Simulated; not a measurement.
## AlCu (Pm-3m): from the cell to its phonons

The cell of AlCu (Pm-3m) is at rest. What are its phonons?

Program: an electronic-structure code. Level of theory: DFT PBEsol, scalar-relativistic, plane waves, PAW. Results are calculated unless marked as measured.

### 1. The structure

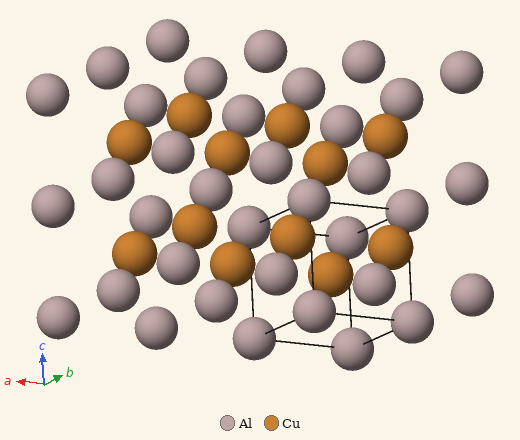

The starting structure, seen from a free direction (aluminium light grey, copper orange). 3×2×2 cells are drawn. Some periodic images of atoms are drawn too.

### 2. Response at finite wavevector

The cell comes from relaxations at this level that are not shown. Stability and thermal properties need the whole zone. Linear response on a 4×4×4 q mesh gives force constants as far as a supercell of that size would.

input.yaml

```yaml
crystal:
  lattice:
    - [2.9551046821, 0.0, 0.0]
    - [0.0, 2.9551046821, 0.0]
    - [0.0, 0.0, 2.9551046821]
  atoms:
    - { symbol: Al, position: [0.0, 0.0, 0.0] }
    - { symbol: Cu, position: [0.5, 0.5, 0.5] }
kpoints:
  mp_grid: { grid: [12, 12, 12] }
hamiltonian:
  xc: pbesol
scf:
  occupations: { method: methfessel_paxton, width: 0.15 }
output:
  eigenvalues: true
phonons:
  method: dfpt
  qmesh: [4, 4, 4]
  temperatures: { t_max: 1000, t_step: 50 }
  qpath:
    path:
      - [[0.0, 0.0, 0.0], [0.0, 0.5, 0.0], [0.5, 0.5, 0.0], [0.0, 0.0, 0.0], [0.5, 0.5, 0.5], [0.0, 0.5, 0.0]]
      - [[0.5, 0.5, 0.5], [0.5, 0.5, 0.0]]
    npoints: 10
```

Command:

```sh
$ dft run input.yaml --threads 4 --pin off --max-ram 7168MiB --backend cpu --events-out ev --progress --plain --runs-dir out
```

Numbers of over 12 decimals in the logs are rounded to 6 here.

The log of the run:

```text
Engine: dft, x86_64-unknown-linux-gnu
Pseudopotentials: kind: paw
Pseudopotential: Al, paw, valence charge 3, recommended cutoff 420 eV (normal), Al.paw
Pseudopotential: Cu, paw, valence charge 19, recommended cutoff 420 eV (normal), Cu.paw
Functional definition: PBEsol
  exchange = pbesol_x
  correlation = pbesol_c
Crystal: 2 atoms, lattice volume = 25.806 Å³
Basis set: ecut = 420 eV, 485 PW (Γ), exchange–correlation on 40×40×40 points (8 copies of the dense FFT grid, shifted against one another)
Bands: 15, of which v1, the nominal top of the filled ones, is band 11 counted from 1 (10 counted from 0)
Symmetry: 48 space group operations
k-points: 84 of 1728
Non-local potential: Al, projectors of the file, l = 0: 2, l = 1: 2, l = 2: 1
Non-local potential: Cu, projectors of the file, l = 0: 3, l = 1: 2, l = 2: 3, l = 3: 1
PAW form: soft (Blöchl's): semilocal exchange-correlation on the pseudo side does not see the compensation charge
PAW frozen core: Al, regenerated for the run's functional, and the local potential with it (the file was generated under x = pbe(κ = 0.804, μ = 0.219515), c = pbe(β = 0.066725))
PAW frozen core: Cu, regenerated for the run's functional, and the local potential with it (the file was generated under x = pbe(κ = 0.804, μ = 0.219515), c = pbe(β = 0.066725))
PAW one-centre angular grid: Al, 110 points (default); XC on 64 Gauss nodes
PAW one-centre angular grid: Cu, 590 points (default); XC on 64 Gauss nodes
Initial density: superposition of atomic densities (neutral atoms: chi_scale 0, normalization atom), corrected by the library's trained network
Initial wavefunctions: pseudopotential atomic-orbital guess
Functional: x = pbesol(κ = 0.804, μ = 0.123457), c = pbesol(β = 0.046)
SCF iter   1: F=—  HF=-7113.651350 eV  |F-HF|=—  |Δ(HF+E_count)|=         —  Δρ=1.77e-2  dr2=4.15e-2  ethr=1.77e-3  ⟨swp⟩=4.2  Hψ=5638  notcnv=0
preconditioner: auto → none  [metal: Δε(μ)=0.032 eV  Ē_g=9.944 eV  σ=0.150 eV  W_gap=0.18  n_scr=6 (ndim 8)  ℏωp=27.4 eV  f_vac=0.000  D(μ)=0.53/eV (n_scr^D=0)  sad-step TF]
SCF iter   2: F=—  HF=-7113.643521 eV  |F-HF|=—  |Δ(HF+E_count)|=   7.83e-3  S|Δr|=    0.00e0  Δρ=3.07e-3  dr2=1.27e-3  ethr=1.89e-4  ⟨swp⟩=2.6  Hψ=2526  notcnv=0  defer=1
SCF iter   3: F=—  HF=-7113.643037 eV  |F-HF|=—  |Δ(HF+E_count)|=   4.85e-4  S|Δr|=    0.00e0  Δρ=1.45e-3  dr2=2.73e-4  ethr=5.78e-6  ⟨swp⟩=1.2  Hψ=1270  notcnv=0  defer=1
SCF iter   4: F=—  HF=-7113.642938 eV  |F-HF|=—  |Δ(HF+E_count)|=   9.85e-5  S|Δr|=    0.00e0  Δρ=7.00e-5  dr2=5.72e-7  ethr=1.24e-6  ⟨swp⟩=2.0  Hψ=1819  notcnv=0  defer=2
SCF iter   5: F=—  HF=-7113.642933 eV  |F-HF|=—  |Δ(HF+E_count)|=   5.18e-6  S|Δr|=    0.00e0  Δρ=1.04e-5  dr2=9.71e-9  ethr=2.60e-9  ⟨swp⟩=2.0  Hψ=1798  notcnv=0  defer=2
SCF iter   6: F=—  HF=-7113.642933 eV  |F-HF|=—  |Δ(HF+E_count)|=   1.09e-8  S|Δr|=    0.00e0  Δρ=1.18e-6  dr2=1.44e-10  ethr=4.42e-11  ⟨swp⟩=2.0  Hψ=2185  notcnv=0  defer=2
SCF iter   7: F=-7113.642933 eV  HF=-7113.642933 eV  |F-HF|=0.00e0  |Δ(HF+E_count)|=  1.39e-10  S|Δr|=    0.00e0  Δρ=1.12e-7  dr2=8.16e-13  ethr=1.00e-12  ⟨swp⟩=5.3  Hψ=5189  notcnv=0
SCF 1 converged in 7 iterations: F = -7113.642933 eV  dr2 = 8.16e-13
[...]
SCF 2 converged in 2 iterations: F = -7113.642933 eV  dr2 = 2.81e-13
phonons: the bands overlap, so this run is a metal and interpolates without the dipole-dipole term. If the crystal is really an insulator or semiconductor, its LO-TO splitting is missing
NSCF: frozen V_eff on 84 k-points
NSCF: frozen V_eff on 196 k-points
[...]
E sigma→0 (E₀):  -7113.642830 eV
Entropy (-TS):   -0.000412 eV (-0.206 meV/atom)
Fermi energy:    13.653948 eV
--- Per-component energies (eV) ---
  E_band       = -421.127612
  E_kinetic    = 325.225737
  E_local      = -5147.323707  (includes V_loc(G=0)·N_el)
  E_nonlocal   = 398.365486
  E_hartree    = 2298.857387
  E_xc         = -129.970642
  E_vxc        = -146.608735  (∫ρ·V_xc dr)
  E_paw        = -2078.549947  (= ΣΔE_a)
  E_vpaw       = -448.501483  (= ΣTr[D̂ρ^β])
  E_aug_tail   = 0.000301  (compensation charges beyond the density's cutoff)
  E_ewald      = -2780.472477
  E_core_change = 0.225341  (= ΣΔE_core)
  E_smearing   = -0.000412  (= −TS)
  E_closure    = 0.000000  (closes the sum)
  Σ components = -7113.642933   (vs F -7113.642933, Δ=0.00e0)
--- Band table (eV; the first three rows and the last of 84) ---
  k-point 0: bands = [... 7 lower, 9.6773, 9.6773, 9.6773, 17.5806, 17.5806, 17.5806, 20.0417, 20.0417]
  k-point 1: bands = [... 7 lower, 9.6423, 9.6423, 9.6811, 16.2774, 17.7269, 17.7269, 20.0803, 21.1283]
  k-point 2: bands = [... 7 lower, 9.5498, 9.5498, 9.6916, 14.3158, 18.1542, 18.1542, 20.1941, 22.3161]
  k-point 83: bands = [... 7 lower, 10.1074, 10.1074, 14.2896, 14.2896, 14.2896, 15.7799, 15.9785, 15.9785]
--- Phonons (Γ-DFPT): 2 representative perturbations + reference (Σ response iterations 7) ---
  ASR residual: 9.366e-5 → 0.000e0 eV/Å²; symmetrization residual: 2.670e-6 eV/Å²
  ASR residual per site (eV/Å²): 4.23e-5 9.37e-5
  Γ frequencies (cm⁻¹): 0.00 0.00 0.00 254.01 254.01 254.01
--- Phonons (arbitrary-q DFPT): 10 irreducible q on the 4×4×4 mesh ---
  q = [0.0000, 0.0000, 0.0000] (star 1, of the zone-centre solve; hermiticity 1.19e-6, symmetrization 1.09e-12): -0.00 -0.00 0.00 254.01 254.01 254.01
  q = [0.0000, 0.0000, 0.2500] (star 6, 4 solved perturbations in 1848 linear systems a pass and spin channel, the states on 588 of 1728 k-point pairs; hermiticity 5.85e-7, symmetrization 7.87e-14): 90.63 90.63 115.08 244.09 244.09 291.46
  q = [0.0000, 0.0000, -0.5000] (star 3, 4 solved perturbations in 1078 linear systems a pass and spin channel, the states on 343 of 1728 k-point pairs; hermiticity 7.25e-10, symmetrization 2.31e-10): 129.47 129.47 155.68 230.68 230.68 329.81
  q = [0.0000, 0.2500, 0.2500] (star 12, 4 solved perturbations in 3108 linear systems a pass and spin channel, the states on 1008 of 1728 k-point pairs; hermiticity 7.99e-8, symmetrization 4.07e-13): 29.12 124.65 151.54 241.40 282.67 292.18
  q = [0.0000, 0.2500, -0.5000] (star 12, 6 solved perturbations on 588 of 1728 k-point pairs; hermiticity 8.21e-7, symmetrization 2.29e-9): 98.92 114.41 146.65 235.42 289.17 319.91
  q = [0.0000, -0.5000, -0.5000] (star 3, 4 solved perturbations in 1078 linear systems a pass and spin channel, the states on 343 of 1728 k-point pairs; hermiticity 9.88e-7, symmetrization 1.29e-10): -49.22 -49.22 149.08 236.75 324.88 324.88
  q = [0.2500, 0.2500, 0.2500] (star 8, 2 solved perturbations on 936 of 1728 k-point pairs; hermiticity 1.54e-7, symmetrization 6.20e-13): 81.60 81.60 142.34 277.37 277.37 289.00
  q = [0.2500, 0.2500, -0.5000] (star 12, 4 solved perturbations in 3108 linear systems a pass and spin channel, the states on 1008 of 1728 k-point pairs; hermiticity 6.80e-7, symmetrization 1.74e-8): 88.33 110.14 125.87 257.35 291.00 315.41
  q = [0.2500, -0.5000, -0.5000] (star 6, 4 solved perturbations in 1848 linear systems a pass and spin channel, the states on 588 of 1728 k-point pairs; hermiticity 7.90e-7, symmetrization 4.22e-9): 65.01 65.01 140.66 266.67 305.54 305.54
  q = [-0.5000, -0.5000, -0.5000] (star 1, 2 solved perturbations on 196 of 1728 k-point pairs; hermiticity 2.49e-10, symmetrization 1.24e-10): 121.50 121.50 121.50 284.42 284.42 284.42
  sum rule: each row above includes the acoustic sum rule's correction from the zone centre's row sums; it moved no ω² by more than (0.65 cm⁻¹)²
  mesh force constants: q→R imaginary residual 3.46e-18; ASR residual 9.366e-5 → 0.000e0 eV/Å²; symmetrization residual 3.553e-15 eV/Å²
  interpolated dispersion: 62 rows × 6 modes
  density of states and harmonic sums: on the 24×24×24 q-mesh, interpolated from the force constants of a 4×4×4 supercell (no non-analytic term)
  largest difference from the sums on the solved wave vectors: F 2.48e-2 eV, S 3.24e-5 and C_V 8.33e-6 eV/K
  zero-point energy: 0.071184 eV/cell   skipped modes (ω ≤ 0): 41, of them read as no rigid motion or as one in doubt: 38 (5.165e-2 modes/cell left out, lowest -49.22 cm⁻¹)   left out of the sums: 8.64e-3 of the cell's modes: C_V's classical limit lies that fraction below 3 k_B per atom; for a crystal, a wire or a layer, F and S can be off by more, and a phonons.interpolated_qmesh denser along its periods is the remedy for the sampling
[key lines of the parts left out:]
SCF converged after 7 iterations
Free energy (F): -7113.642933 eV
```

It took 4.5 min on 4 threads of Intel Xeon 6975P-C (Granite Rapids), shared host; peak memory 1.3 GiB.

This step gave:

- volume per atom: 12.90 Å³
- gap on the k-mesh: 0 eV
- sum-rule residual before enforcement: 9.37e-5 eV/Å²
- lowest frequency on the path: -49.22 cm⁻¹
- point group: m-3m
- highest frequency on the path or at a solved wavevector: 329.8 cm⁻¹
- highest optical mode at the zone centre (no LO-TO term): 254.0 cm⁻¹
- lowest optical zone-centre mode: 254.0 cm⁻¹
- lowest mode on the q mesh (acoustic modes at Γ apart): -49.22 cm⁻¹

Frequencies (cm⁻¹) solved at each irreducible wavevector; negative means imaginary. Frequencies by wavevector, by row:

| q in reciprocal lattice units | star | mode 1 | mode 2 | mode 3 | mode 4 | mode 5 | mode 6 |
| --- | --- | --- | --- | --- | --- | --- | --- |
| 0 0 0 | 1 | 0 | 0 | 0 | 254 | 254 | 254 |
| 0 0 0.25 | 6 | 90.6 | 90.6 | 115.1 | 244.1 | 244.1 | 291.5 |
| 0 0 -0.5 | 3 | 129.5 | 129.5 | 155.7 | 230.7 | 230.7 | 329.8 |
| 0 0.25 0.25 | 12 | 29.1 | 124.7 | 151.5 | 241.4 | 282.7 | 292.2 |
| 0 0.25 -0.5 | 12 | 98.9 | 114.4 | 146.7 | 235.4 | 289.2 | 319.9 |
| 0 -0.5 -0.5 | 3 | -49.2 | -49.2 | 149.1 | 236.8 | 324.9 | 324.9 |
| 0.25 0.25 0.25 | 8 | 81.6 | 81.6 | 142.3 | 277.4 | 277.4 | 289 |
| 0.25 0.25 -0.5 | 12 | 88.3 | 110.1 | 125.9 | 257.4 | 291 | 315.4 |
| 0.25 -0.5 -0.5 | 6 | 65 | 65 | 140.7 | 266.7 | 305.5 | 305.5 |
| -0.5 -0.5 -0.5 | 1 | 121.5 | 121.5 | 121.5 | 284.4 | 284.4 | 284.4 |

Interpolated from a 4×4×4 q mesh. The phonon branches at the labelled points (cm⁻¹):

```csv
point,branch 1,branch 2,branch 3,branch 4,branch 5,branch 6
Γ,0,0,0,254,254,254
X,130,130,156,231,231,330
M,-49,-49,149,237,325,325
Γ,0,0,0,254,254,254
R,122,122,122,284,284,284
X,130,130,156,231,231,330
jump to R,122,122,122,284,284,284
M,-49,-49,149,237,325,325
```

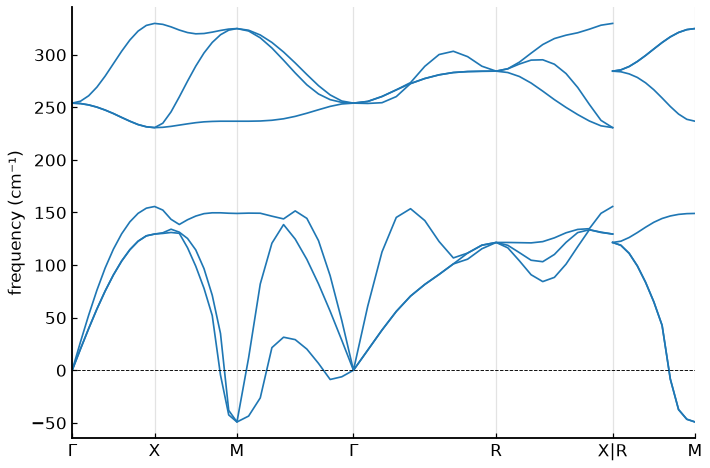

Phonon branches along the path.

The phonon density of states has structure finer than the step of the table below, so its rows give means over 20 cm⁻¹, whole bins alone (the curve runs from -47.5 to 332 cm⁻¹). Peaks (cm⁻¹: height): 132.5: 0.0374, 147.5: 0.0540, 242.5: 0.0415, 317.5: 0.0472.

Tetrahedra on a 24×24×24 mesh, mean over bins of 5 cm-1. Interpolated from a 4×4×4 q mesh. Phonon density of states against wavenumber; means over each step:

```
wavenumber (cm⁻¹)  phonon density of states (1/cm⁻¹/cell)
              -20                                  9.1e-4
                0                                 0.00117
               20                                 0.00327
               40                                 0.00943
               60                                  0.0150
               80                                  0.0201
              100                                  0.0232
              120                                  0.0306
              140                                  0.0391
              160                                 0.00641
              180                                       0
              200                                       0
              220                                  4.9e-4
              240                                  0.0318
              260                                  0.0298
              280                                  0.0241
              300                                  0.0360
              320                                  0.0276
```

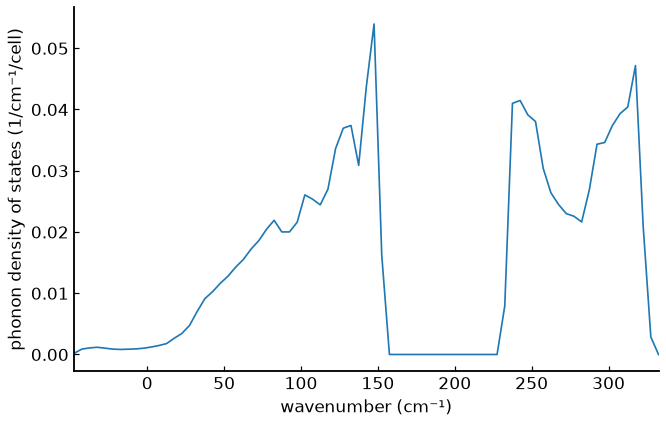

Phonon density of states, plotted against wavenumber.

The partial phonon density of states has structure finer than the step of the table below, so its rows give means over 20 cm⁻¹, whole bins alone (the curve runs from -57.7 to 349 cm⁻¹). Peaks (cm⁻¹: height): Al 239.1: 0.0389, 277.5: 0.0254, 315.9: 0.0378; Cu 90.7: 0.0226, 147.0: 0.0457.

Phonopy on the run's constants, 19x19x19 mesh, Gaussian sigma 2.9 cm-1. Interpolated from a 4×4×4 q mesh. Table of partial phonon density of states by wavenumber; means over each step; values in 1/cm⁻¹/cell:

| wavenumber (cm⁻¹) | Al | Cu |
| --- | --- | --- |
| -40 | 2.3e-4 | 0.00102 |
| -20 | 1.7e-4 | 7.4e-4 |
| 0 | 1.0e-4 | 3.3e-4 |
| 20 | 8.0e-4 | 0.00281 |
| 40 | 0.00197 | 0.00755 |
| 60 | 0.00276 | 0.0120 |
| 80 | 0.00316 | 0.0166 |
| 100 | 0.00303 | 0.0204 |
| 120 | 0.00229 | 0.0280 |
| 140 | 0.00118 | 0.0380 |
| 160 | 6.6e-5 | 0.00665 |
| 180 | 0 | 0 |
| 200 | 0 | 0 |
| 220 | 5.2e-4 | 9.7e-6 |
| 240 | 0.0299 | 0.00215 |
| 260 | 0.0265 | 0.00327 |
| 280 | 0.0210 | 0.00264 |
| 300 | 0.0315 | 0.00445 |
| 320 | 0.0246 | 0.00323 |

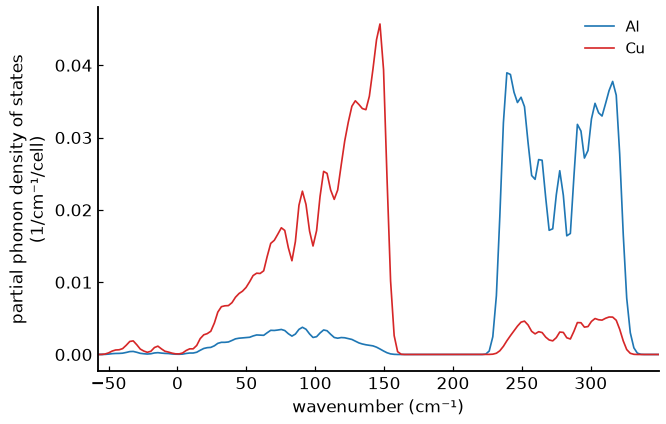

Partial phonon density of states, plotted against wavenumber.

Second derivatives of the energy by pair, one row for each kind of neighbour of each atom listed. Each entry sums the pair over the periodic images of the supercell that the q mesh stands for, and in a polar crystal it holds the long-range dipole part too. Force constants by pair, by row:

| atom | neighbour | distance (Å) | third of the trace (eV/Å²) | along the pair's line (eV/Å²) |
| --- | --- | --- | --- | --- |
| Al1 | itself | 0 | 7.057 | – |
| Al1 | Cu | 2.559 | -0.593 | -2.079 |
| Al1 | Al | 2.955 | -0.2449 | -0.9021 |
| Al1 | Al | 4.179 | -0.0664 | -0.2366 |
| Al1 | Cu | 4.9 | 0.0147 | 0.0624 |
| Al1 | Al | 5.118 | -0.0367 | -0.0736 |
| Al1 | Al | 5.91 | 0.006 | -0.0435 |
| Al1 | Cu | 6.441 | -0.0041 | -0.0183 |
| Al1 | Al | 6.608 | -9.00e-4 | 0.0035 |
| Cu2 | itself | 0 | 4.628 | – |
| Cu2 | Al | 2.559 | -0.593 | -2.079 |
| Cu2 | Cu | 2.955 | 0.0813 | 0.0667 |
| Cu2 | Cu | 4.179 | -0.0631 | -0.2464 |
| Cu2 | Al | 4.9 | 0.0147 | 0.0624 |
| Cu2 | Cu | 5.118 | 0.015 | 0.0602 |
| Cu2 | Cu | 5.91 | -0.0485 | -0.1328 |
| Cu2 | Al | 6.441 | -0.0041 | -0.0183 |
| Cu2 | Cu | 6.608 | -0.0124 | -0.0059 |

Symmetry leaves 10 wavevectors to solve. The lowest mode among them, the acoustic zeros apart, lies at q = (0, -0.5, -0.5) and is imaginary, 49.2i cm⁻¹, so the energy falls along it.

### 3. Another isotope

An isotope changes the mass and not the force constants, so no new electronic calculation is needed; the shifts show which modes move this element.

The same force constants with the mass of Cu changed from 63.546 to 64.928 u (phonopy, no LO-TO term). Both lists are sorted by frequency; levels can cross, so a row need not hold one and the same mode. Modes under 3 cm⁻¹ are left out. Isotope shifts, by row:

```csv
q,rank,natural mass (cm⁻¹),changed mass (cm⁻¹)
0 0 0,4,254,253.2
0 0 0,5,254,253.2
0 0 0,6,254,253.2
0 0 0.25,1,90.63,89.85
0 0 0.25,2,90.63,89.85
0 0 0.25,3,115.1,114
0 0 0.25,4,244.1,243.6
0 0 0.25,5,244.1,243.6
0 0 0.25,6,291.5,291.1
0 0 -0.5,1,129.5,128.1
0 0 -0.5,2,129.5,128.1
0 0 -0.5,3,155.7,154
0 0 -0.5,4,230.7,230.7
0 0 -0.5,5,230.7,230.7
0 0 -0.5,6,329.8,329.8
0 0.25 0.25,1,29.12,28.88
0 0.25 0.25,2,124.7,123.5
0 0.25 0.25,3,151.5,149.9
0 0.25 0.25,4,241.4,241.1
0 0.25 0.25,5,282.7,282.7
0 0.25 0.25,6,292.2,291.5
```

A mode of this element alone would shift by -1.07 %. The highest zone-centre frequency without the field goes from 254.0 to 253.2 cm⁻¹ (-0.3 %). The product of the frequency ratios over all optical modes at Γ is 0.990; the product rule, (m/m′)^(3k/2) (M′/M)^(3/2) with k = 1 such atoms and M the mass of the cell, gives 0.991.

### 4. What came out

```yaml
space_group_within_0p01_a: Pm-3m
volume_per_atom: 12.9 Å³
electronic_character: no gap on this mesh
highest_optical_mode_at_the_zone_centre_no_lo_to_term: 254 cm⁻¹
lowest_optical_zone_centre_mode: 254 cm⁻¹
lowest_mode_on_the_q_mesh_acoustic_modes_at_gamma_apart: -49.2 cm⁻¹
highest_frequency_on_the_path_or_at_a_solved_wavevector: 330 cm⁻¹
imaginary_modes_on_the_4x4x4_q_mesh: yes
```

In words: Modes are clearly imaginary (beyond 10i cm⁻¹) at 1 of the 10 irreducible wavevectors, most at q = (0, -0.5, -0.5) (49.2i cm⁻¹), so this structure is not a minimum of the energy. The optical modes at Γ form one degenerate level at 254 cm⁻¹. With no gap, or one that is small against the smearing, the frequencies hang on the k mesh and the smearing, most of all near Kohn anomalies. A phonon run warned that its eigensolver left some bands unconverged in a pass. These are harmonic frequencies at zero temperature: anharmonic shifts, linewidths and thermal expansion are left out.

[Logs are printed without paths, hosts, clocks, repeated set-up lines and the standing remarks that a program may print on its own settings, such as how far it seeks lower states.]

[Hosts, paths, dates, database ids (printed as entryN), source tags and the programs' standing remarks are cut or masked in the printed files.]
